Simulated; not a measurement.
# Tc of MgB2 (P6/mmm) from its phonons

Wanted: λ, ω_log and Tc of MgB2 (P6/mmm). The cell shown first is a relaxed one, from steps not shown here.

Method: DFT PBE, scalar-relativistic, plane waves, PAW.

**Measured values to reproduce.**

“On Electron Transport in ZrB12, ZrB2 and MgB2” (2004, arxiv:cond-mat/0406615) reports for MgB2, by RF susceptibility and four-probe resistivity (polycrystal made by reactive liquid metal infiltration of boron): superconducting transition temperature (critical temperature Tc0) 39 K.

### Step 1. The cell after earlier relaxation steps

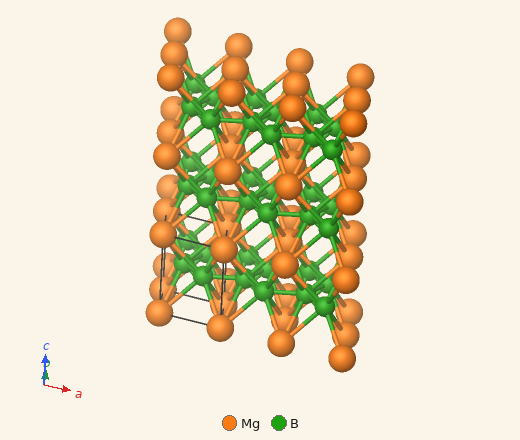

The starting structure, seen slightly off an axis (magnesium orange, boron green). 3×2×3 cells are drawn. Some periodic images of atoms are drawn too.

### Step 2. Resistivity: q 3×3×2, k 9×9×6, scattering 12×12×12

The run that gives the couplings also evaluates McMillan's and Allen and Dynes's formulas and, where asked, the Eliashberg equations, over a range of μ*.

The input, input.yaml:

```yaml
crystal:
  lattice:
    - [3.0782954106, 0.0, 0.0]
    - [-1.5391477053, 2.6658820259, 0.0]
    - [0.0, 0.0, 3.5146541934]
  atoms:
    - { symbol: Mg, position: [0.0, 0.0, 0.0] }
    - { symbol: B, position: [0.3333333333, 0.6666666667, 0.5] }
    - { symbol: B, position: [0.6666666667, 0.3333333333, 0.5] }
kpoints:
  mp_grid: { grid: [9, 9, 6] }
hamiltonian:
  xc: pbe
scf:
  occupations: { method: methfessel_paxton, width: 0.2 }
output:
  eigenvalues: true
phonons:
  method: dfpt
  qmesh: [3, 3, 2]
  temperatures: { t_max: 1000, t_step: 50 }
  qpath:
    path:
      - [[0.0, 0.0, 0.0], [0.5, 0.0, 0.0], [0.33333333, 0.33333333, 0.0], [0.0, 0.0, 0.0], [0.0, 0.0, 0.5], [0.5, 0.0, 0.5], [0.33333333, 0.33333333, 0.5], [0.0, 0.0, 0.5]]
      - [[0.5, 0.0, 0.5], [0.5, 0.0, 0.0]]
      - [[0.33333333, 0.33333333, 0.5], [0.33333333, 0.33333333, 0.0]]
    npoints: 10
  electrical_resistivity:
    mesh: [12, 12, 12]
    temperatures: [20.0, 50.0, 80.0, 100.0, 150.0, 200.0, 273.0, 300.0, 400.0, 500.0, 600.0, 800.0]
  superconductivity: { mesh: [12, 12, 12] }
```

Launch:

```
> dft run input.yaml --threads 8 --pin off --max-ram 16384MiB --backend cpu --events-out ev --progress --plain --runs-dir out
```

Numbers of over 12 decimals in the logs are rounded to 6 here.

Output:

```text
Warning: phonons: the dynamical matrix that this run interpolates holds no multipole term above the dipole-dipole one, and a site of this crystal is no centre of inversion, so its interpolated transverse optical and acoustic branches and sound speeds can stay off near Gamma, and the density of states and the thermodynamics with them. What a run solves at a wave vector of phonons.qpoints, Gamma apart, where the deck admits one, is free of this, and under fd what a larger phonons.supercell samples
Engine: dft, x86_64-unknown-linux-gnu
Pseudopotentials: kind: paw
Pseudopotential: Mg, paw, valence charge 10, recommended cutoff 420 eV (normal), Mg.paw
Pseudopotential: B, paw, valence charge 3, recommended cutoff 420 eV (normal), B.paw
Functional definition: PBE
  parameter kappa = 0.804
  parameter beta = 0.066725
  exchange = pbe_x(kappa = kappa, mu = beta*pi^2/3)
  correlation = pbe_c(beta = beta)
Crystal: 3 atoms, lattice volume = 28.843 Å³
Basis set: ecut = 420 eV, 563 PW (Γ), exchange–correlation on 48×48×48 points (8 copies of the dense FFT grid, shifted against one another)
Bands: 12, of which v1, the nominal top of the filled ones, is band 8 counted from 1 (7 counted from 0)
Symmetry: 24 space group operations
k-points: 48 of 486
Non-local potential: Mg, projectors of the file, l = 0: 3, l = 1: 2, l = 2: 1
Non-local potential: B, projectors of the file, l = 0: 2, l = 1: 2, l = 2: 1
PAW form: soft (Blöchl's): semilocal exchange-correlation on the pseudo side does not see the compensation charge
PAW one-centre angular grid: Mg, 110 points (default); XC on 64 Gauss nodes
PAW one-centre angular grid: B, 110 points (default); XC on 64 Gauss nodes
Initial density: superposition of atomic densities (neutral atoms: chi_scale 0, normalization atom), corrected by the library's trained network
Initial wavefunctions: pseudopotential atomic-orbital guess
Functional: x = pbe(κ = 0.804, μ = 0.219515), c = pbe(β = 0.066725)
SCF iter   1: F=—  HF=-2236.021881 eV  |F-HF|=—  |Δ(HF+E_count)|=         —  Δρ=1.37e-3  dr2=5.95e-4  ethr=1.77e-3  ⟨swp⟩=5.0  Hψ=3012  notcnv=0
preconditioner: auto → none  [metal: Δε(μ)=0.047 eV  Ē_g=11.204 eV  σ=0.200 eV  W_gap=0.19  n_scr=8 (ndim 8)  ℏωp=19.6 eV  f_vac=0.000  D(μ)=0.94/eV (n_scr^D=8)  sad-step TF]
SCF iter   2: F=—  HF=-2236.022653 eV  |F-HF|=—  |Δ(HF+E_count)|=   7.72e-4  S|Δr|=    0.00e0  Δρ=7.94e-4  dr2=2.24e-4  ethr=3.72e-6  ⟨swp⟩=2.1  Hψ=1257  notcnv=0
SCF iter   3: F=—  HF=-2236.022656 eV  |F-HF|=—  |Δ(HF+E_count)|=   3.55e-6  S|Δr|=    0.00e0  Δρ=3.39e-4  dr2=2.37e-5  ethr=1.40e-6  ⟨swp⟩=2.0  Hψ=905  notcnv=0
SCF iter   4: F=—  HF=-2236.022642 eV  |F-HF|=—  |Δ(HF+E_count)|=   1.45e-5  S|Δr|=    0.00e0  Δρ=9.77e-5  dr2=1.22e-6  ethr=1.48e-7  ⟨swp⟩=2.1  Hψ=921  notcnv=0
SCF iter   5: F=—  HF=-2236.022642 eV  |F-HF|=—  |Δ(HF+E_count)|=   6.12e-7  S|Δr|=    0.00e0  Δρ=9.63e-6  dr2=2.26e-8  ethr=7.63e-9  ⟨swp⟩=2.0  Hψ=917  notcnv=0
SCF iter   6: F=—  HF=-2236.022642 eV  |F-HF|=—  |Δ(HF+E_count)|=   5.37e-9  S|Δr|=    0.00e0  Δρ=3.82e-6  dr2=1.98e-9  ethr=1.41e-10  ⟨swp⟩=2.6  Hψ=848  notcnv=0
SCF iter   7: F=—  HF=-2236.022642 eV  |F-HF|=—  |Δ(HF+E_count)|=   1.83e-9  S|Δr|=    0.00e0  Δρ=8.86e-7  dr2=8.68e-11  ethr=1.24e-11  ⟨swp⟩=2.2  Hψ=843  notcnv=0
SCF iter   8: F=-2236.022642 eV  HF=-2236.022642 eV  |F-HF|=6.37e-12  |Δ(HF+E_count)|=  8.73e-11  S|Δr|=    0.00e0  Δρ=1.88e-7  dr2=2.73e-12  ethr=1.00e-12  ⟨swp⟩=5.2  Hψ=2290  notcnv=0
SCF 1 converged in 8 iterations: F = -2236.022642 eV  dr2 = 2.73e-12
  greatest PAW one-centre occupation: 1.000 electrons in one spin orbital (limit 2), on the Mg atom at site 0 (counted from 0), in its partial waves of l = 0
Initial density: read from a saved state, or passed on in memory by an earlier SCF of this step, an earlier step, the calling program or the single point that the run made first
iter 1 solved again at ethr=4.38e-8 eV; its pass at ethr=3.10e-3 eV (dr2=7.00e-6 eV) is discarded
SCF iter   1: F=—  HF=-2236.022642 eV  |F-HF|=—  |Δ(HF+E_count)|=         —  Δρ=2.91e-7  dr2=7.42e-12  ethr=4.38e-8  ⟨swp⟩=3.2  Hψ=4779  notcnv=0
eigensolver tolerance schedule: the retry pair's looser diagonalisation over-reported the residual by 943055.54 of it (diagonalisation noise at an unbounded share of the residual, at the tolerance the schedule requests for it); recorded, not acted on — ethr = c·dr2/N_el stays at c = 1.0e-1
preconditioner: auto → none  [metal: Δε(μ)=0.053 eV  Ē_g=11.200 eV  σ=0.200 eV  W_gap=0.22  n_scr=8 (ndim 8)  ℏωp=19.6 eV  f_vac=0.000  D(μ)=0.95/eV (n_scr^D=8)]
SCF iter   2: F=—  HF=-2236.022642 eV  |F-HF|=—  |Δ(HF+E_count)|=  3.82e-10  S|Δr|=    0.00e0  Δρ=2.84e-7  dr2=7.00e-12  ethr=1.00e-12  ⟨swp⟩=6.1  Hψ=2536  notcnv=0
SCF iter   3: F=-2236.022642 eV  HF=-2236.022642 eV  |F-HF|=5.46e-12  |Δ(HF+E_count)|=  6.82e-12  S|Δr|=    0.00e0  Δρ=1.95e-7  dr2=3.33e-12  ethr=1.00e-12  ⟨swp⟩=2.0  Hψ=1072  notcnv=0
SCF 2 converged in 3 iterations: F = -2236.022642 eV  dr2 = 3.33e-12
phonons: the bands overlap, so this run is a metal and interpolates without the dipole-dipole term. If the crystal is really an insulator or semiconductor, its LO-TO splitting is missing
NSCF: frozen V_eff on 48 k-points
NSCF: frozen V_eff on 100 k-points
DFPT response loops at q = (0, 0, 0) (fractional): preconditioner auto → Kerker (q_TF=auto, 2.473 Å⁻¹) (partly filled bands, converged f_vac=0.000); β = 1.00, the filter's whole step (`scf.mixing.beta` (0.50) is not read by the response loops under this deck's `scf.mixing.preconditioner`; to damp them name `kerker` or `kerker_dos`, under which they read `scf.mixing.beta`, and type it under 1.00, their step now; both keys bind the ground state too); Broyden in place of MSR1
NSCF: frozen V_eff on 200 k-points
DFPT response loops at q = (0, 0, -0.5) (fractional): mixed as the last ones told, above
NSCF: frozen V_eff on 360 k-points
DFPT response loops at q = (0, 0.333333, 0) (fractional): mixed as the last ones told, above
NSCF: frozen V_eff on 360 k-points
DFPT response loops at q = (0, 0.333333, -0.5) (fractional): mixed as the last ones told, above
NSCF: frozen V_eff on 360 k-points
DFPT response loops at q = (0.333333, 0.333333, 0) (fractional): mixed as the last ones told, above
NSCF: frozen V_eff on 360 k-points
DFPT response loops at q = (0.333333, 0.333333, -0.5) (fractional): mixed as the last ones told, above
SCF iter   1: F=—  HF=-2236.021881 eV  |F-HF|=—  |Δ(HF+E_count)|=         —  Δρ=1.37e-3  dr2=5.95e-4  ethr=1.77e-3  ⟨swp⟩=5.0  Hψ=3012  notcnv=0
[...]
mean free path at 50 K (of a tensor a third of its trace): 8820 nm by what each carries, 5822 by the Fermi surface alone
  Hall coefficient in a weak field at 50 K (a third of the trace): -9.091e-11 m³/C (how far it moves between the two finest meshes is not known); by each state's relaxation time: -9.825e-11 m³/C; by a constant relaxation time: 1.612e-11 m³/C
  mean free path at 80 K (of a tensor a third of its trace): 896 nm by what each carries, 642 by the Fermi surface alone
  Hall coefficient in a weak field at 80 K (a third of the trace): -3.542e-11 m³/C (how far it moves between the two finest meshes is not known); by each state's relaxation time: -2.548e-11 m³/C; by a constant relaxation time: 1.593e-11 m³/C
  mean free path at 100 K (of a tensor a third of its trace): 357 nm by what each carries, 263 by the Fermi surface alone
  Hall coefficient in a weak field at 100 K (a third of the trace): -1.976e-11 m³/C (how far it moves between the two finest meshes is not known); by each state's relaxation time: -7.758e-12 m³/C; by a constant relaxation time: 1.580e-11 m³/C
  mean free path at 150 K (of a tensor a third of its trace): 87.9 nm by what each carries, 67.1 by the Fermi surface alone
  Hall coefficient in a weak field at 150 K (a third of the trace): -3.746e-12 m³/C (how far it moves between the two finest meshes is not known); by each state's relaxation time: 7.750e-12 m³/C; by a constant relaxation time: 1.555e-11 m³/C
  mean free path at 200 K (of a tensor a third of its trace): 39.0 nm by what each carries, 30.4 by the Fermi surface alone
  Hall coefficient in a weak field at 200 K (a third of the trace): 3.837e-13 m³/C (how far it moves between the two finest meshes is not known); by each state's relaxation time: 1.035e-11 m³/C; by a constant relaxation time: 1.541e-11 m³/C
  mean free path at 273 K (of a tensor a third of its trace): 18.7 nm by what each carries, 14.9 by the Fermi surface alone
  Hall coefficient in a weak field at 273 K (a third of the trace): 8.480e-13 m³/C (how far it moves between the two finest meshes is not known); by each state's relaxation time: 9.302e-12 m³/C; by a constant relaxation time: 1.529e-11 m³/C
  mean free path at 300 K (of a tensor a third of its trace): 15.4 nm by what each carries, 12.4 by the Fermi surface alone
  Hall coefficient in a weak field at 300 K (a third of the trace): 5.398e-13 m³/C (how far it moves between the two finest meshes is not known); by each state's relaxation time: 8.663e-12 m³/C; by a constant relaxation time: 1.526e-11 m³/C
  mean free path at 400 K (of a tensor a third of its trace): 9.11 nm by what each carries, 7.52 by the Fermi surface alone
  Hall coefficient in a weak field at 400 K (a third of the trace): -7.644e-13 m³/C (how far it moves between the two finest meshes is not known); by each state's relaxation time: 6.669e-12 m³/C; by a constant relaxation time: 1.514e-11 m³/C
  mean free path at 500 K (of a tensor a third of its trace): 6.47 nm by what each carries, 5.42 by the Fermi surface alone
  Hall coefficient in a weak field at 500 K (a third of the trace): -1.700e-12 m³/C (how far it moves between the two finest meshes is not known); by each state's relaxation time: 5.376e-12 m³/C; by a constant relaxation time: 1.497e-11 m³/C
  mean free path at 600 K (of a tensor a third of its trace): 5.05 nm by what each carries, 4.26 by the Fermi surface alone
  Hall coefficient in a weak field at 600 K (a third of the trace): -2.368e-12 m³/C (how far it moves between the two finest meshes is not known); by each state's relaxation time: 4.450e-12 m³/C; by a constant relaxation time: 1.474e-11 m³/C
  mean free path at 800 K (of a tensor a third of its trace): 3.56 nm by what each carries, 3.02 by the Fermi surface alone
  Hall coefficient in a weak field at 800 K (a third of the trace): -3.450e-12 m³/C (how far it moves between the two finest meshes is not known); by each state's relaxation time: 2.966e-12 m³/C; by a constant relaxation time: 1.416e-11 m³/C
  the resistivity times a path that all electrons share, by the Fermi surface of the deck's mesh alone (a third of the trace): 9.336e-16 Ω·m²
  not converged in the mesh (λ; λ_tr; the resistivity at 20 K by 84.28 %; the resistivity at 50 K by 31.69 %; the resistivity at 80 K by 38.51 %; the resistivity at 100 K by 36.86 %; the resistivity at 150 K by 24.84 %; the resistivity at 200 K by 22.14 %; the resistivity at 273 K by 22.52 %; the resistivity at 300 K by 22.51 %; the resistivity at 400 K by 22.28 %; the resistivity at 500 K by 21.96 %; the resistivity [...]
  vibrations of 18 cells: unjudged by the run; compare a larger repeat
  the changes of the potential over all sites missed a rigid shift's by 0.00 % (the site terms' by 0.01 %)
  between the force constants' wavevectors the phonons are obtained by Fourier interpolation alone: along a vector of fewer than three repeats the shortest translation of the supercell is 7.029 Å, and under 7.500 Å the phonon self-energy is left out by default: enlarge phonons.supercell (under dfpt, phonons.qmesh)
--- Superconductivity: potentials and phonons of a 3×3×2 supercell ---
           mesh         λ    ħω_log (meV)  μ* declared at (meV)
       12×12×12    0.8476          47.777               54.698
          6×6×6    0.5991          49.709               58.308
          3×3×3    0.3482          45.148               56.646
  λ by the species' shares of the modes' patterns: Mg 0.1202, B 0.7274
  with the Fermi level up to 99.8 meV (the hardest mode) off, states and modes as they are: density of states 0.3364 to 0.3572 /eV of one spin and cell, λ 0.8240 to 0.9796
  transition temperature on the deck's mesh (K), isotropic and anisotropic, restricted to the Fermi surface (FSR) and over the full bandwidth (FBW), and the last with the density of states resolved in a narrower window:
        μ*   McMillan   Allen–Dynes      iso. FSR      iso. FBW    aniso. FSR    aniso. FBW  narrow window
      0.08     32.695        34.450        33.173        33.158        58.301        58.942         58.909
      0.10     29.106        30.527        28.909        28.889        55.586        56.172         56.144
      0.12     25.637        26.781        24.907        24.886        53.084        53.620         53.597
      0.13     23.953        24.977        23.011        22.990        51.910        52.422         52.401
      0.14     22.306        23.222        21.186        21.167        50.785        51.274         51.255
      0.16     19.137        19.863        17.761        17.747        48.676        49.122         49.107
      0.20     13.376        13.814        11.857        11.855        44.979        45.349         45.340
  isotope coefficients −∂ln Tc/∂ln M under μ* = 0.13, the force constants as they are, of the isotropic transitions restricted to the Fermi surface and over the full bandwidth: Mg 0.031 and 0.031, B 0.401 and 0.402
  gaps at the Fermi level over the full bandwidth under μ* = 0.1, 14.043 K: 0.502 to 12.422 meV
  gaps at the Fermi level over the full bandwidth under μ* = 0.13, 13.106 K: -0.154 to 11.384 meV
  gaps at the Fermi level over the full bandwidth under μ* = 0.16, 12.281 K: -0.668 to 10.524 meV
  not converged in the mesh (λ, the transition temperature): between neighbouring meshes, the two finest first, λ moves by 29.32 % and 41.87 % and the anisotropic transition temperature over the full bandwidth at μ* = 0.13 by 55.08 % and (not known); converged means that the two finest part by at most 2.00 % and 5.00 %
  vibrations of 18 cells: unjudged by the run; compare a larger repeat
  the changes of the potential over all sites missed a rigid shift's by 0.00 % (the site terms' by 0.01 %)
  between the force constants' wavevectors the phonons are obtained by Fourier interpolation alone: along a vector of fewer than three repeats the shortest translation of the supercell is 7.029 Å, and under 7.500 Å the phonon self-energy is left out by default: enlarge phonons.supercell (under dfpt, phonons.qmesh)
[key lines of the parts left out:]
SCF converged after 8 iterations
Free energy (F): -2236.022642 eV
Fermi energy:    9.223404 eV
```

Wall time 23 s (8 threads of Intel Xeon 6975P-C (Granite Rapids), shared host); peak memory 0.68 GiB.

This step gave:

```
volume per atom                                                                : 9.614 Å³
metallic on mesh                                                               : yes
gap on the k-mesh                                                              : 0 eV
zero point energy                                                              : 0.2599 eV/cell
share of imaginary modes in the plain interpolation between solved wavevectors : 0
highest frequency, solved or plainly interpolated                              : 804.3 cm⁻¹
Debye temperature (second moment)                                              : 935 K
resistivity at 300 K                                                           : 7.6 μΩ cm, mean of the axes
coupling constant λ                                                            : 0.8476
density of states at the Fermi level                                           : 0.3442 states/eV a spin and cell
log mean phonon energy ħω_log                                                  : 47.78 meV
transport coupling constant λ_tr                                               : 0.6502, 0.6502, 0.461 (xx, yy, zz)
Drude plasma energy                                                            : 7.215, 7.215, 6.843 eV (xx, yy, zz)
resistivity times mean free path                                               : 8.579, 8.579, 10.85 × 10⁻¹⁶ Ω m² (xx, yy, zz)
second-moment phonon energy ħω₂                                                : 54.70 meV
```

Transition temperatures:

```tsv
μ*	McMillan Tc (K)	Allen–Dynes Tc (K)	isotropic Fermi-surface Tc (K)	isotropic full bandwidth Tc (K)	anisotropic Fermi-surface Tc (K)	anisotropic full bandwidth Tc (K)	anisotropic narrow window Tc (K)
0.08	32.7	34.4	33.2	33.2	58.3	58.9	58.9
0.1	29.1	30.5	28.9	28.9	55.6	56.2	56.1
0.12	25.6	26.8	24.9	24.9	53.1	53.6	53.6
0.13	24	25	23	23	51.9	52.4	52.4
0.14	22.3	23.2	21.2	21.2	50.8	51.3	51.3
0.16	19.1	19.9	17.8	17.7	48.7	49.1	49.1
0.2	13.4	13.8	11.9	11.9	45	45.3	45.3
```

[end of part 1 of 2]

[Logs are printed without paths, hosts, clocks, repeated set-up lines and the standing remarks that a program may print on its own settings, such as how far it seeks lower states.]

[Hosts, paths, dates, database ids (printed as entryN), source tags and the programs' standing remarks are cut or masked in the printed files.]
